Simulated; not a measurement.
Single-point calculation of FeO

System: FeO (R-3m, 2 atoms in the cell).
Method: DFT LDA+U, scalar-relativistic, plane waves, PAW, Ueff = 3 eV on Fe d, spin-polarised.

The structure derives from an entry of the Crystallography Open Database. It belongs to a series of runs on one base structure; here: coarse mesh, to find the state of the open shells. Figures and captions count atoms from 1; the log counts them from 0 in places.

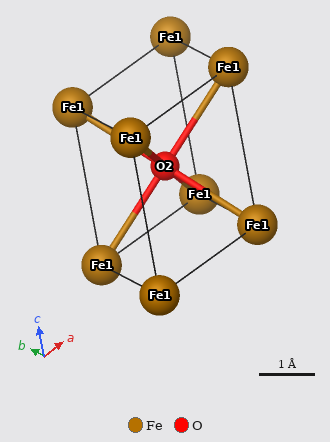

Figure 1. The input geometry (ball-and-stick view of the reduced cell, seen slightly off an axis; atoms are numbered from 1 in the order of the input). An atom can appear more than once, as a periodic image. Near neighbours in the periodic cell (some may lie outside the picture): Fe has 6 O at 2.16 Å; O has 6 Fe at 2.16 Å.

**The input**
```yaml
crystal:
  lattice:
    - [1.5176821106, 0.8762341752, 2.5157945753]
    - [-1.5176821106, 0.8762341752, 2.5157945753]
    - [0.0, -1.7524683502, 2.5157945753]
  atoms:
    - { symbol: Fe, position: [0.0, 0.0, 0.0], spin: 4.0 }
    - { symbol: O, position: [0.5, 0.5, 0.5] }
basis:
  ecutwfc: 420
  ecutrho_ratio: 4
kpoints:
  mp_grid: { grid: [6, 6, 6] }
hamiltonian:
  xc: lda
  hubbard: { sites: [{ species: Fe, l: d, u_eff: 3.0 }] }
scf:
  occupations: { method: gaussian, width: 0.05 }
output:
  forces: true
  stress: true
  eigenvalues: true
  populations: true
  hubbard: { sites: [{ species: Fe, l: d }] }
magnetization:
  spin_polarized: true
```

Run on 4 threads of Intel Xeon (Granite Rapids), 32 GiB of memory available, shared host.

Run as:
```bash
dft run input.yaml --threads 4 --pin off --max-ram 9216MiB --backend cpu --events-out ev --progress --plain --runs-dir out
```

**Output**
```
Fe: projections on atomic orbitals take those of the free atom [Ne] 3s2 3p6 3d6 4s2, of charge +0.00 (hamiltonian.pseudopotentials.projection_atoms); the dataset's partial waves leave at most 1.1e-6 of an orbital's norm unspanned inside its sphere
O: projections on atomic orbitals take those of the free atom [He] 2s2 2p4, of charge +0.00 (hamiltonian.pseudopotentials.projection_atoms); the dataset's partial waves leave at most 1.9e-8 of an orbital's norm unspanned inside its sphere
Engine: dft, x86_64-unknown-linux-gnu
Pseudopotentials: kind: paw
Pseudopotential: Fe, paw, valence charge 16, recommended cutoff 420 eV (normal), Fe.paw
Pseudopotential: O, paw, valence charge 6, recommended cutoff 420 eV (normal), O.paw
Functional definition: SPW92
  exchange = slater_x
  correlation = pw_c
Crystal: 2 atoms, lattice volume = 20.074 Å³
Basis set: ecut = 420 eV, 399 PW (Γ)
Bands: 17, of which v1, the nominal top of the filled ones, is band 11 counted from 1 (10 counted from 0)
Symmetry: 12 space group operations
Space group: R-3m (ITA 166), of the structure as read, at distance tolerance 2.7e-5 Å
Magnetic group: BNS 166.97 (UNI 1327), of the structure as read, at distance tolerance 2.7e-5 Å
k-points: 32 of 216
Non-local potential: Fe, projectors of the file, l = 0: 3, l = 1: 2, l = 2: 3, l = 3: 1
Non-local potential: O, projectors of the file, l = 0: 2, l = 1: 2, l = 2: 1
PAW form: soft (Blöchl's): semilocal exchange-correlation on the pseudo side does not see the compensation charge
PAW frozen core: Fe, regenerated for the run's functional, and the local potential with it (the file was generated under x = pbe(κ = 0.804, μ = 0.2195149727645171), c = pbe(β = 0.06672455060314922))
PAW frozen core: O, regenerated for the run's functional, and the local potential with it (the file was generated under x = pbe(κ = 0.804, μ = 0.2195149727645171), c = pbe(β = 0.06672455060314922))
PAW one-centre angular grid: Fe, 590 points (default); XC on 64 Gauss nodes
PAW one-centre angular grid: O, 110 points (default); XC on 64 Gauss nodes
Initial density: superposition of atomic densities (chi_scale 0.1, normalization cell, long waves kept (reshape's long-wave potential 0.00 eV rms))
Starting moments: Σ|m| = 4 μB on 1 of 2 sites
Initial wavefunctions: pseudopotential atomic-orbital guess
Functional: x = slater, c = lda
SCF iter   1: F=—  HF=-4973.384815 eV  |F-HF|=—  |Δ(HF+E_count)|=         —  Δρ=1.43e-1 (↑6.08e-2 ↓1.43e-1)  dr2=7.10e0  dr2_m=3.56e-1  M=3.707 μB ∫|m|=3.707 μB  β_m=0.30  ethr=3.10e-3  ⟨swp⟩=4.2  Hψ=4522  notcnv=0
preconditioner: auto → none  [metal: Δε(μ)=0.016 eV  Ē_g=13.965 eV  σ=0.050 eV  W_gap=0.18  n_scr=8 (ndim 8)  ℏωp=31.0 eV  f_vac=0.000  D(μ)=2.95/eV (n_scr^D=58)  sad-step TF]
SCF iter   2: F=—  HF=-4972.504466 eV  |F-HF|=—  |Δ(HF+E_count)|=   8.80e-1  Δρ=3.33e-2 (↑3.33e-2 ↓2.73e-2)  dr2=2.16e-1  dr2_m=9.39e-2  M=4.005 μB ∫|m|=4.005 μB  β_m=1.00  ethr=3.10e-3  ⟨swp⟩=3.1  Hψ=2672  notcnv=0  defer=71
SCF iter   3: F=—  HF=-4972.568359 eV  |F-HF|=—  |Δ(HF+E_count)|=   6.39e-2  Δρ=1.61e-2 (↑1.61e-2 ↓1.19e-2)  dr2=5.69e-2  dr2_m=3.29e-3  M=4.009 μB ∫|m|=4.013 μB  β_m=1.00  ethr=9.82e-4  ⟨swp⟩=1.6  Hψ=1744  notcnv=0  defer=89
SCF iter   4: F=—  HF=-4972.636085 eV  |F-HF|=—  |Δ(HF+E_count)|=   6.77e-2  Δρ=7.06e-3 (↑7.06e-3 ↓6.31e-3)  dr2=7.35e-3  dr2_m=5.15e-4  M=4.009 μB ∫|m|=4.014 μB  β_m=0.30  ethr=2.59e-4  ⟨swp⟩=2.4  Hψ=1697  notcnv=0  defer=89
Mixer restart at iter 4: flushing history
spin-set hold released at iteration 4 (site moments contracting): the magnetisation degrees of freedom join the quasi-Newton model from the next iteration; the mixer history was flushed
SCF iter   5: F=—  HF=-4972.673609 eV  |F-HF|=—  |Δ(HF+E_count)|=   3.75e-2  Δρ=4.71e-3 (↑4.71e-3 ↓4.51e-3)  dr2=3.36e-3  dr2_m=3.81e-4  M=4.009 μB ∫|m|=4.015 μB  β_m=0.65  ethr=3.34e-5  ⟨swp⟩=2.0  Hψ=1520  notcnv=0  defer=90
SCF iter   6: F=—  HF=-4972.715425 eV  |F-HF|=—  |Δ(HF+E_count)|=   4.18e-2  Δρ=2.71e-3 (↑1.52e-3 ↓2.71e-3)  dr2=1.39e-3  dr2_m=2.62e-4  M=4.009 μB ∫|m|=4.016 μB  β_m=0.69  ethr=1.53e-5  ⟨swp⟩=2.0  Hψ=1978  notcnv=0  defer=90
SCF iter   7: F=—  HF=-4972.716279 eV  |F-HF|=—  |Δ(HF+E_count)|=   8.55e-4  Δρ=3.50e-3 (↑8.47e-4 ↓3.50e-3)  dr2=1.11e-3  dr2_m=5.41e-4  M=4.009 μB ∫|m|=4.016 μB  β_m=0.84  ethr=6.32e-6  ⟨swp⟩=2.0  Hψ=1805  notcnv=0  defer=89
SCF iter   8: F=—  HF=-4972.718839 eV  |F-HF|=—  |Δ(HF+E_count)|=   2.56e-3  Δρ=4.77e-3 (↑9.87e-4 ↓4.77e-3)  dr2=1.24e-3  dr2_m=1.09e-3  M=4.009 μB ∫|m|=4.016 μB  β_m=0.92  ethr=5.05e-6  ⟨swp⟩=2.3  Hψ=1609  notcnv=0  defer=89
SCF iter   9: F=—  HF=-4972.724339 eV  |F-HF|=—  |Δ(HF+E_count)|=   5.50e-3  Δρ=5.05e-3 (↑1.01e-3 ↓5.05e-3)  dr2=1.45e-3  dr2_m=1.25e-3  M=4.009 μB ∫|m|=4.016 μB  β_m=0.26  ethr=5.05e-6  ⟨swp⟩=2.0  Hψ=2069  notcnv=0  defer=89
SCF iter  10: F=—  HF=-4972.719562 eV  |F-HF|=—  |Δ(HF+E_count)|=   4.78e-3  Δρ=4.87e-3 (↑8.22e-4 ↓4.87e-3)  dr2=1.30e-3  dr2_m=1.15e-3  M=4.009 μB ∫|m|=4.016 μB  β_m=0.89  ethr=5.05e-6  ⟨swp⟩=2.4  Hψ=1676  notcnv=0  defer=89
SCF iter  11: F=—  HF=-4972.714354 eV  |F-HF|=—  |Δ(HF+E_count)|=   5.21e-3  Δρ=6.87e-4 (↑1.00e-4 ↓6.87e-4)  dr2=1.87e-5  dr2_m=2.38e-5  M=4.009 μB ∫|m|=4.016 μB  β_m=0.95  ethr=5.05e-6  ⟨swp⟩=2.4  Hψ=1792  notcnv=0  defer=89
SCF iter  12: F=—  HF=-4972.714296 eV  |F-HF|=—  |Δ(HF+E_count)|=   5.79e-5  Δρ=3.09e-4 (↑2.31e-5 ↓3.09e-4)  dr2=4.67e-6  dr2_m=4.38e-6  M=4.009 μB ∫|m|=4.016 μB  β_m=0.97  ethr=8.49e-8  ⟨swp⟩=2.3  Hψ=1663  notcnv=0  defer=89
SCF iter  13: F=—  HF=-4972.714289 eV  |F-HF|=—  |Δ(HF+E_count)|=   7.09e-6  Δρ=1.62e-4 (↑1.68e-5 ↓1.62e-4)  dr2=1.37e-6  dr2_m=1.21e-6  M=4.009 μB ∫|m|=4.016 μB  β_m=0.99  ethr=2.12e-8  ⟨swp⟩=1.0  Hψ=994  notcnv=0  defer=89
SCF iter  14: F=—  HF=-4972.714287 eV  |F-HF|=—  |Δ(HF+E_count)|=   1.95e-6  Δρ=6.21e-5 (↑1.24e-6 ↓6.21e-5)  dr2=1.97e-7  dr2_m=1.74e-7  M=4.009 μB ∫|m|=4.016 μB  β_m=0.99  ethr=6.24e-9  ⟨swp⟩=1.3  Hψ=1018  notcnv=0  defer=89
SCF iter  15: F=-4972.714287 eV  HF=-4972.714287 eV  |F-HF|=8.63e-9  |Δ(HF+E_count)|=   3.23e-7  Δρ=1.04e-5 (↑1.35e-6 ↓1.04e-5)  dr2=6.11e-9  dr2_m=4.96e-9  M=4.009 μB ∫|m|=4.016 μB  ethr=4.55e-10  ⟨swp⟩=5.8  Hψ=3870  notcnv=0
SCF 1 converged in 15 iterations: F = -4972.714287 eV  dr2 = 6.11e-9
  greatest PAW one-centre occupation: 1.006 electrons in one spin orbital (limit 2), on the Fe atom at site 0 (counted from 0), in its partial waves of l = 1
Following the negative reading down, search 1: the free energy F (with its fill's electron-count term) along its direction. At the converged state itself: F - F(close) = +1.346e-10 eV
  point 1 (+, 4.0e-4 eV away): F - F(close) = -3.111e-4 eV
  point 2 (+, 1.6e-3 eV away): F - F(close) = -1.171e-3 eV
  point 3 (+, 6.4e-3 eV away): F - F(close) = -4.252e-3 eV
  point 4 (+, 2.6e-2 eV away): F - F(close) = -1.233e-2 eV
  point 5 (+, 1.0e-1 eV away): F - F(close) = -2.373e-2 eV
  point 6 (+, 4.1e-1 eV away): F - F(close) = -3.591e-2 eV
  point 7 (+, 1.6e0 eV away): F - F(close) = -4.589e-4 eV
  point 8 (-, 2.6e-2 eV away): F - F(close) = -2.282e-2 eV
  point 9 (-, 1.0e-1 eV away): F - F(close) = -7.497e-2 eV
  point 10 (-, 4.1e-1 eV away): F - F(close) = -1.995e-1 eV
  point 11 (-, 1.6e0 eV away): F - F(close) = -2.476e-1 eV
  point 12 (-, 6.6e0 eV away): F - F(close) = -1.767e-1 eV
Initial density: handed on by an earlier stage of this run
Starting moments: Σ|m| = 4 μB on 1 of 2 sites; this step starts from the density that it was given
Initial wavefunctions: those handed on with the density
iter 1 solved again at ethr=1.59e-4 eV; its pass at ethr=3.10e-3 eV (dr2=3.49e-2 eV) is discarded
SCF iter   1: F=—  HF=-4972.981295 eV  |F-HF|=—  |Δ(HF+E_count)|=         —  Δρ=1.03e-2 (↑1.03e-2 ↓6.96e-3)  dr2=3.51e-2  dr2_m=1.11e-3  M=4.000 μB ∫|m|=4.004 μB  β_m=0.30  ethr=1.59e-4  ⟨swp⟩=1.0  Hψ=5152  notcnv=0
preconditioner: auto → none  [insulator: Δε(μ)=0.270 eV  Ē_g=14.127 eV  σ=0.050 eV  W_gap=1.00  n_scr=8 (ndim 8)  ℏωp=31.0 eV  f_vac=0.000  D(μ)=0.00/eV (n_scr^D=0)  ε∞_Penn≈5.8]
SCF iter   2: F=—  HF=-4972.969562 eV  |F-HF|=—  |Δ(HF+E_count)|=   1.17e-2  Δρ=2.55e-3 (↑2.55e-3 ↓1.56e-3)  dr2=2.26e-3  dr2_m=1.19e-4  M=4.000 μB ∫|m|=4.004 μB  β_m=0.30  ethr=1.59e-4  ⟨swp⟩=2.6  Hψ=1991  notcnv=0
SCF iter   3: F=—  HF=-4972.968987 eV  |F-HF|=—  |Δ(HF+E_count)|=   5.76e-4  Δρ=8.99e-4 (↑8.99e-4 ↓5.77e-4)  dr2=1.24e-4  dr2_m=6.34e-5  M=4.000 μB ∫|m|=4.004 μB  β_m=0.31  ethr=1.03e-5  ⟨swp⟩=1.6  Hψ=1551  notcnv=0  defer=2
SCF iter   4: F=—  HF=-4972.968969 eV  |F-HF|=—  |Δ(HF+E_count)|=   1.75e-5  Δρ=4.15e-4 (↑3.75e-4 ↓4.15e-4)  dr2=3.53e-6  dr2_m=2.63e-5  M=4.000 μB ∫|m|=4.003 μB  β_m=0.66  ethr=5.64e-7  ⟨swp⟩=2.2  Hψ=1463  notcnv=0  defer=2
SCF iter   5: F=—  HF=-4972.968985 eV  |F-HF|=—  |Δ(HF+E_count)|=   1.58e-5  Δρ=4.79e-5 (↑4.79e-5 ↓2.67e-5)  dr2=1.09e-7  dr2_m=2.03e-7  M=4.000 μB ∫|m|=4.003 μB  β_m=0.78  ethr=1.61e-8  ⟨swp⟩=2.4  Hψ=1705  notcnv=0  defer=2
iter 6 met the thresholds in force, and the SCF goes on: an eigenvalue changes by 0.51 meV, over its tolerance of 0.50 meV (output.eigenvalues, Limitations)
SCF iter   6: F=-4972.968985 eV  HF=-4972.968985 eV  |F-HF|=1.52e-8  |Δ(HF+E_count)|=   6.32e-8  Δρ=1.36e-5 (↑9.17e-6 ↓1.36e-5)  dr2=2.44e-8  dr2_m=1.62e-8  M=4.000 μB ∫|m|=4.003 μB  β_m=0.89  ethr=4.55e-10  ⟨swp⟩=5.8  Hψ=4511  notcnv=0
SCF iter   7: F=-4972.968985 eV  HF=-4972.968985 eV  |F-HF|=5.96e-10  |Δ(HF+E_count)|=   1.02e-9  Δρ=2.42e-6 (↑1.15e-6 ↓2.42e-6)  dr2=9.13e-10  dr2_m=3.59e-10  M=4.000 μB ∫|m|=4.003 μB  ethr=1.11e-10  ⟨swp⟩=1.8  Hψ=3040  notcnv=0
SCF 2 converged in 7 iterations: F = -4972.968985 eV  dr2 = 9.13e-10
The result is that of the SCF that stage 1 started: 0.25 eV lower in free energy than the state whose close was followed first; 15 iterations were spent on what was left
Symmetry: 4 space group operations
k-points: 68 of 216
Initial density: read from a saved state, or passed on in memory by an earlier SCF of this step, an earlier step, the calling program or the single point that the run made first
Initial wavefunctions: those read from a saved state, or passed on in memory by an earlier step or the calling program
iter 1 solved again at ethr=4.15e-12 eV; its pass at ethr=4.55e-6 eV (dr2=9.14e-10 eV) is discarded
SCF iter   1: F=—  HF=-4972.968985 eV  |F-HF|=—  |Δ(HF+E_count)|=         —  Δρ=2.42e-6 (↑1.15e-6 ↓2.42e-6)  dr2=9.14e-10  dr2_m=3.59e-10  M=4.000 μB ∫|m|=4.003 μB  ethr=4.15e-12  ⟨swp⟩=1.0  Hψ=13297  notcnv=0
preconditioner: auto → none  [insulator: Δε(μ)=0.464 eV  Ē_g=14.138 eV  σ=0.050 eV  W_gap=1.00  n_scr=8 (ndim 8)  ℏωp=31.0 eV  f_vac=0.000  D(μ)=0.00/eV (n_scr^D=0)  ε∞_Penn≈5.8]
SCF iter   2: F=—  HF=-4972.963027 eV  |F-HF|=—  |Δ(HF+E_count)|=   5.96e-3  Δρ=4.28e-3 (↑1.80e-3 ↓4.28e-3)  dr2=2.69e-3  dr2_m=3.76e-4  M=4.000 μB ∫|m|=4.003 μB  ethr=4.55e-6  ⟨swp⟩=3.5  Hψ=17936  notcnv=0
SCF iter   3: F=—  HF=-4972.968967 eV  |F-HF|=—  |Δ(HF+E_count)|=   5.94e-3  Δρ=3.41e-4 (↑7.10e-5 ↓3.41e-4)  dr2=8.86e-6  dr2_m=3.82e-6  M=4.000 μB ∫|m|=4.003 μB  ethr=4.55e-6  ⟨swp⟩=3.5  Hψ=12173  notcnv=0
SCF iter   4: F=-4972.968984 eV  HF=-4972.968984 eV  |F-HF|=4.80e-8  |Δ(HF+E_count)|=   1.73e-5  Δρ=2.02e-5 (↑7.22e-6 ↓2.02e-5)  dr2=1.93e-8  dr2_m=2.68e-8  M=4.000 μB ∫|m|=4.003 μB  ethr=4.55e-10  ⟨swp⟩=3.5  Hψ=9208  notcnv=0
SCF 3 converged in 4 iterations: F = -4972.968984 eV  dr2 = 1.93e-8
an SCF along what the orbitals of the run's state read of its open shells (or to have them read: on a GPU, or by another smearing), with 8 of the crystal's symmetry operations given up (68 k-points in place of 32), reached no lower state that the run goes on to. This is no proof of a minimum
SCF converged after 7 iterations
an eigenvalue changed by more than its tolerance at an iteration that met the thresholds in force, so the SCF went on 1 time: the last check found none over its tolerance
Magnetization: 4.0000 μB (13.0000 up, 9.0000 down)
Absolute magnetization: 4.0033 μB (∫|ρ↑−ρ↓|, with the PAW one-centre terms)
Spin contamination: 0.0063 ħ² per cell (⟨S²⟩ above its minimum at these occupations)
Per-site moments (μB) at R_I (Å): [(3.4523498457352897, 0.889839173967605), (0.25511450146593745, 0.889839173967605)]
Free energy (F): -4972.968985 eV
Harris-Foulkes:  -4972.968985 eV  (|F-HF|=5.96e-10)
Internal energy: -4972.968985 eV  (E = F + TS)
E sigma→0 (E₀):  -4972.968985 eV
Fermi energy:    13.973230 eV
--- Per-component energies (eV) ---
  E_band       = -278.906624
  E_kinetic    = 513.978366
  E_local      = -2605.381030  (includes V_loc(G=0)·N_el)
  E_nonlocal   = 285.721730
  E_hartree    = 1058.135086
  E_xc         = -185.548470
  E_vxc        = -239.509329  (∫ρ·V_xc dr)
  E_hubbard    = 0.671265  (on-site DFT+U / exact-exchange correction)
  E_vhub       = -8.127390  (the Hubbard potential's part of the band-sum identity)
  E_paw        = -1457.594632  (= ΣΔE_a)
  E_vpaw       = -341.861795  (= ΣTr[D̂ρ^β])
  E_aug_tail   = 0.003323  (compensation charges beyond the density's cutoff)
  E_ewald      = -2583.453079
  E_core_change = 0.498457  (= ΣΔE_core)
  E_smearing   = -0.000000  (= −TS)
  E_closure    = -0.000000  (closes the sum)
  Σ components = -4972.968985   (vs F -4972.968985, Δ=0.00e0)
--- Forces (eV/Å), atoms counted from 1 ---
  atom   1  Fe    -0.00000000     0.00000000     0.00000000
  atom   2  O      0.00000000     0.00000000     0.00000000
  max |Σ_I F_I| component: 2.10e-30 eV/Å
--- Stress (GPa, compression-positive) ---
       -4.586971       0.000000      -0.000000
        0.000000      -4.586971      -0.000000
        0.000000      -0.000000     -12.276720
  P = ⅓ Tr σ = -7.1502 GPa (-71.502 kbar)
--- Band table (eV; the first three rows and the last of 64) ---
  k-point 0 ↑: bands = ["-74.9532", "-41.8303", "-41.8303", "-40.3890", "-6.1638", "8.3010", "8.3010", "9.1743", "9.1743", "9.6127", "10.4372", "10.5570", "10.5570", "14.2053", "29.1171", "30.9135", "30.9287"]
  k-point 1 ↑: bands = ["-74.9517", "-41.8430", "-41.8323", "-40.3920", "-5.8795", "7.5735", "8.1765", "8.2078", "8.4925", "9.6385", "10.0000", "11.5927", "11.6430", "15.7832", "26.1993", "29.7204", "29.9054"]
  k-point 2 ↑: bands = ["-74.9492", "-41.8681", "-41.8363", "-40.3977", "-5.2433", "5.8308", "7.0586", "7.2200", "8.8975", "9.8532", "10.4040", "12.8754", "12.8954", "17.6208", "23.3111", "27.2850", "27.5048"]
  k-point 31 ↓: bands = ["-70.9040", "-37.6678", "-37.6678", "-37.0209", "-4.4259", "5.8931", "9.3741", "9.3741", "13.7412", "15.7371", "15.7371", "17.6091", "17.6091", "18.8892", "23.3515", "27.5823", "27.5823"]
Occupation matrices written to [file]
--- Löwdin populations: 2 sites ---
  site symbol       q [e]    m [muB]
     0     Fe     14.8482     3.6523
     1      O      7.0225     0.3431
  spilling = 0.005876 (of n_electrons = 22.000000)
--- Occupation matrices: 1 shell (run DFT+U table (all-electron-ortho-atomic); ε = 9.84e-4) ---
  Fe0 d_3D: site group D3d (-3m)
  Fe0 d_3D up     Tr n = 4.9861  λ = 0.995 0.995 0.997 0.999 0.999  [2× xz 0.36 (Eg 1.00) Eg(1.00) | z2 1.00 (T2g 1.00) A1g(1.00) | 2× x2-y2 0.36 (T2g 1.00) Eg(1.00)]
  Fe0 d_3D dn     Tr n = 1.3272  λ = 0.074 0.074 0.129 0.129 0.922  [2× x2-y2 0.27 (T2g 0.98) Eg(1.00) | 2× xz 0.27 (Eg 0.98) Eg(1.00) | z2 1.00 (T2g 1.00) A1g(1.00)]
  Tr n, λ and their labels are of the run-group-symmetrised matrices; stabiliser: 12 of 24 elements of G0×{1,Θ} (closed), max defect 3.7e-15 at τ = 2.1e-4
```

**File populations.tsv**
```
# site	symbol	l	j	q_up	q_dn
# orbitals = lowdin
# n_electrons = 22.000000
# spilling = 0.005876
# projection_atom_Fe: [Ne] 3s2 3p6 3d6 4s2
# projection_atom_O: [He] 2s2 2p4
0	Fe	0_3S	-	0.996375	0.996601
0	Fe	0_4S	-	0.266854	0.234208
0	Fe	1_3P	-	2.999007	2.998277
0	Fe	2_3D	-	4.987986	1.368872
1	O	0_2S	-	0.939205	0.893602
1	O	1_2P	-	2.743632	2.446103
```

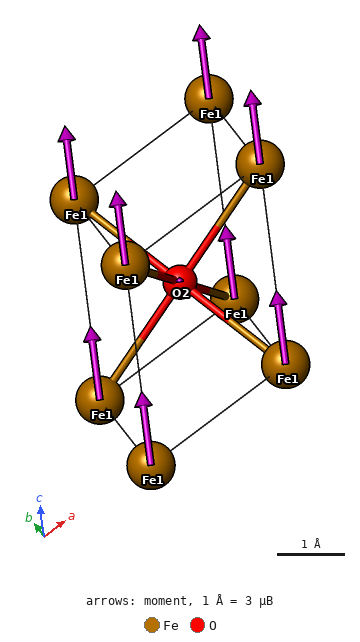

Figure 2. Magnetic moments of the sites as pink arrows (ball-and-stick view of the reduced cell, seen slightly off an axis; atoms are numbered from 1 in the order of the input); small moments hardly show. The run is collinear, so the axis drawn is arbitrary. Site moments: Fe1 (3.45 μB); O2 (0.26 μB). They are counted near the atoms and needn't add up to the moment of the cell.

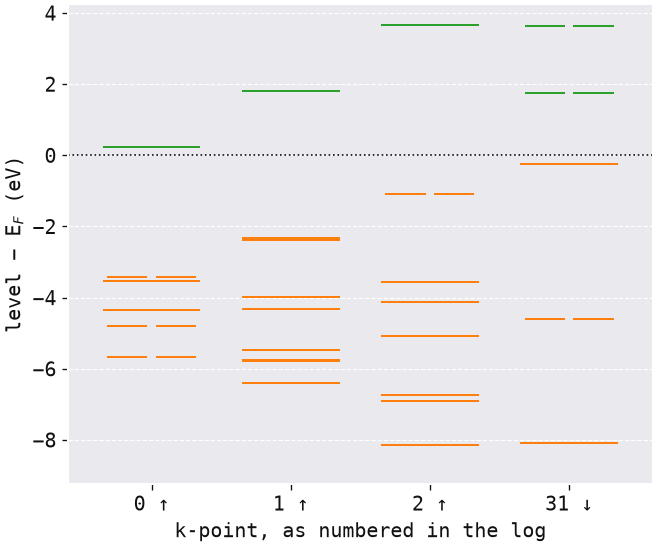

Figure 3. Kohn–Sham levels near the Fermi level (dotted) at the few k-points that the log prints; levels within 0.02 eV of each other stand side by side. Among these points the highest filled and lowest empty levels are 0.46 eV apart, which is the gap on the mesh.

**Results in brief**

- outcome: converged
- space group (tolerance 0.01 Å): R-3m (166)
- electrons treated: 22
- free energy: −4972.9690 eV
- Fermi energy: 13.973 eV
- gap on the k-point mesh: 0.46 eV
- net moment of the cell: 4.00 μB
- integrated absolute moment: 4.00 μB
- pressure: −7.15 GPa
- largest force (length of the vector): under 0.001 eV/Å
- wall time: 3.2 s (CPU time 10 s)
- peak memory: 0.45 GiB

**Notes**

The program warns: a screening estimate came out negative during mixing.
